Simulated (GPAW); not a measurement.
# LiCl (Fm-3m): G0W0 with GPAW, start to end, part 2 of 2

Wanted: ground state, empty states, screening and self-energy for LiCl (Fm-3m).

GPAW 26.7.0; LDA and many-body steps on it, plane waves. Known limits of the many-body steps: not at the basis limit.

So far. Step 3 (Bands along the symmetry lines): The gap is 5.936 eV, −0.005 eV from the run before at this level. Step 4 (Empty states on the mesh, 6×6×6 mesh, 188 bands): On this mesh the gap is 5.941 eV.

## 5. Screening and self-energy, 6×6×6 mesh, 178 bands, screening to 175 eV

Now the one-shot GW correction: screening in the RPA, then the self-energy of the levels asked for.

This step: G0W0 on LDA, plane waves, PAW.

Input file run.py:

```python
import json
import numpy as np
from gpaw.mpi import world
from gpaw.response.g0w0 import G0W0

gw = G0W0('full.gpw',
    filename='gw',
    kpts=[0],
    bands=(2, 6),
    ecut=175,
    nbands=178,
    integrate_gamma='WS',
    ppa=True)
gw.calculate()
res = {mode: {k: v for k, v in r.items() if k != 'sigma_eskwn'}
       for mode, r in gw.all_results.items()}

if world.rank == 0:
    with open('result.json', 'w') as f:
        json.dump(res, f, default=lambda x: x.tolist())
```

Run with:

```console
$ mpirun -n 4 gpaw python run.py
```

Numbers of over 12 decimals in the logs are rounded to 6 here.

The program printed:

```text
Using integrator: PointIntegrator
FrequencyGridDescriptor(from 0.000+0.000j to 0.000+27.211j eV, 2 points)
Nonperiodic BCs:  [False False False]
Using integrator: PointIntegrator
FrequencyGridDescriptor(from 0.000+0.000j to 0.000+27.211j eV, 2 points)
Nonperiodic BCs:  [False False False]
  ___  _ _ _
 |   || | | |
 | | || | | |
 |__ ||_____|
 |___|

BZ k-points: Symmetries present (total): 48

  [... matrices ...]
216 k-points: 6 x 6 x 6 Monkhorst-Pack grid + [1/12,1/12,1/12]
16 k-points in the irreducible part of the Brillouin zone
       k-points in crystal coordinates                weights
   0:     0.00000000    0.00000000    0.00000000          1/216
   1:     0.16666667    0.16666667    0.00000000          6/216
   2:     0.16666667    0.16666667    0.16666667          8/216
   3:     0.33333333    0.16666667    0.16666667         12/216
   4:     0.33333333    0.33333333   -0.33333333         12/216
   5:     0.33333333    0.33333333    0.00000000          6/216
   6:     0.33333333    0.33333333    0.16666667         24/216
   7:     0.33333333    0.33333333    0.33333333          8/216
   8:     0.50000000    0.33333333   -0.33333333         24/216
   9:     0.50000000    0.33333333   -0.16666667         12/216
          ...
  15:     0.50000000    0.50000000    0.50000000          4/216

Distributing spins, k-points and bands (1 x 1 x 4) over 4 processes
Number of blocks: 1

Quasi particle states:
k-points (IBZ indices): [0]
Band range: (2, 6)
  [... matrices ...]
Computational parameters:
Plane wave cut-off: 175 eV
Number of bands: 178
Coulomb cutoff: None
Broadening: 0.1 eV

fxc modes: GW
Kernel: RPA
Using Godby-Needs plasmon-pole approximation:
  Fitting energy: i*E0, E0 = 1.000 Hartree
Summing all q:

Calculating screened Coulomb potential
No Coulomb truncation
FrequencyGridDescriptor(from 0.000+0.000j to 0.000+27.211j eV, 2 points)
Removing empty qpoint cache files...

Calculating chi0 body with:
    Ground state adapter containing:
    Number of spins: 1
    Number of kpoints: 216
    Number of irreducible kpoints: 16
    Number of completely occupied states: 4
    Number of partially occupied states: 4
    Occupied states memory: 0.565247 M / cpu

    Linear response parametrization:
    q_c: [1.3877787807814457e-17, 1.3877787807814457e-17, 1.3877787807814457e-17]
    Number of frequency points: 2
    Planewave cutoff: 175.0
    Number of bands: 178
    Number of planewaves: 169
    Broadening (eta): 1e-06
    comm.size: 4
    kncomm.size: 4
    blockcomm.size: 1

    Memory estimate of potentially large arrays:
        chi0_wGG: 0.871613 M / cpu
Integrating chi0 body.

Symmetries of q_c:
    Direct symmetries (Uq -> q): 48
    Indirect symmetries (TUq -> q): 0
In total 48 allowed symmetries.

  [... matrices ...]
16 groups of equivalent kpoints. 92.592593% reduction.

Integral kind: response function
Integrating chi0 head and wings.

Symmetries of q_c:
    Direct symmetries (Uq -> q): 48
    Indirect symmetries (TUq -> q): 0
In total 48 allowed symmetries.

  [... matrices ...]
16 groups of equivalent kpoints. 92.592593% reduction.

Integral kind: response function wings

Calculating chi0 body with:
    Ground state adapter containing:
    Number of spins: 1
    Number of kpoints: 216
    Number of irreducible kpoints: 16
    Number of completely occupied states: 4
    Number of partially occupied states: 4
[... the further q-points ...]

Results:
f:      Occupation numbers
eps:     KS-eigenvalues [eV]
vxc:     KS vxc [eV]
exx:     Exact exchange [eV]
sigma:   Self-energies [eV]
dsigma:  Self-energy derivatives
Z:       Renormalization factors
qp:      QP-energies [eV]

k-point 0 (0): (0.000, 0.000, 0.000)                GW
band       f     eps     vxc     exx   sigma  dsigma       Z      qp
                                                                   GW
   2   1.000   0.480 -17.216 -21.225   1.951  -0.243   0.804  -1.176
   3   1.000   0.480 -17.216 -21.225   1.951  -0.243   0.804  -1.175
   4   0.000   6.421 -11.221  -6.404  -3.528  -0.181   0.846   7.512
   5   0.000  12.096 -10.099  -4.495  -3.881  -0.194   0.837  13.539
```

Run time: 1.8 min. Hardware: 4 MPI ranks of Intel Xeon Platinum 8375C at 2.90GHz (Ice Lake), shared host; peak memory 1.1 GiB.

Numbers from this step:

```yaml
g0w0_gap_on_the_points_computed: 8.687 eV
least_direct_g0w0_gap_on_the_computed_points: 8.687 eV
z_at_the_valence_top: 0.8044
z_at_the_conduction_bottom: 0.8465
starting_gap_on_the_mesh: 5.941 eV
k_of_the_valence_top: 0, 0, 0
k_of_the_conduction_bottom: 0, 0, 0
```

The gap on the mesh goes from 5.94 eV to 8.69 eV, a correction of +2.75 eV.

Limits: finite bands, cutoff and mesh. v1 is the top filled band, c1 the lowest empty one. Levels before and after the correction, in eV, zero at the valence-band top of each column:

|  | conduction bottom | valence top |
| --- | --- | --- |
| Kohn-Sham | 5.94 | 0.00 |
| G0W0 | 8.69 | 0.00 |

|  | level | energy (eV) |
| --- | --- | --- |
| Kohn-Sham | Γ v2-v1 | 0.000 |
| Kohn-Sham | Γ c1 | 5.941 |
| Kohn-Sham | Γ c2 | 11.616 |
| G0W0 | Γ v2-v1 | 0.000 |
| G0W0 | Γ c1 | 8.687 |
| G0W0 | Γ c2 | 14.715 |

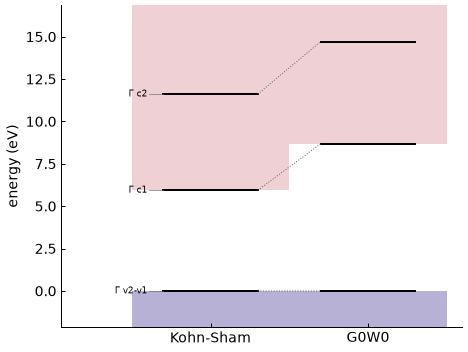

Levels before and after the correction. Shaded: valence and conduction bands.

## 6. Where the time went

Times are wall times on 4 MPI ranks of Intel Xeon Platinum 8375C at 2.90GHz (Ice Lake), shared host, good to a factor of about two.

| step | time | share | memory (GiB) |
| --- | --- | --- | --- |
| ground state | 4.8 s | 4 % | 0.62 |
| bands along the symmetry lines | 5.2 s | 4 % | 0.65 |
| empty states on the mesh | 8.2 s | 7 % | 1.0 |
| screening and self-energy | 1.8 min | 85 % | 1.1 |

## 7. Summary of results

```json
{"LDA gap": "5.94 eV, indirect (only 5 meV under the direct gap)", "G0W0 gap on the mesh": "8.69 eV", "GW settings": "6×6×6 mesh, 178 bands, screening to 175 eV, Godby-Needs plasmon pole", "known limits": "not at the basis limit"}
```

**Reading.** G0W0 moves the gap on the mesh from 5.94 eV to 8.69 eV (+2.75 eV), with Z of 0.80 and 0.85 at the edges. Only 1 of the mesh's irreducible points was corrected, so a valley elsewhere could overtake. The dearest step here is «screening and self-energy». Bands and cutoff are finite, so the gap is not at the basis limit. The miss can reach some tenths of an eV and take either sign; the mesh is an error of its own. These stock PAW sets were not made for GW. In the G0W0 run levels were corrected at 1 k point alone, so a gap called «on the mesh» is the least over those, and an edge elsewhere would be missed.

[Paths, hosts, dates, memory and timing lines, banners, echoed tables and standing remarks are left out of the program output.]

[Logs are printed without paths, hosts, clocks, repeated set-up lines and the standing remarks that a program may print on its own settings, such as how far it seeks lower states.]

[Runs of the session that timed out or met a known fault of the program may be left out.]

[Hosts, paths, dates, database ids (printed as entryN), source tags and the programs' standing remarks are cut or masked in the printed files.]
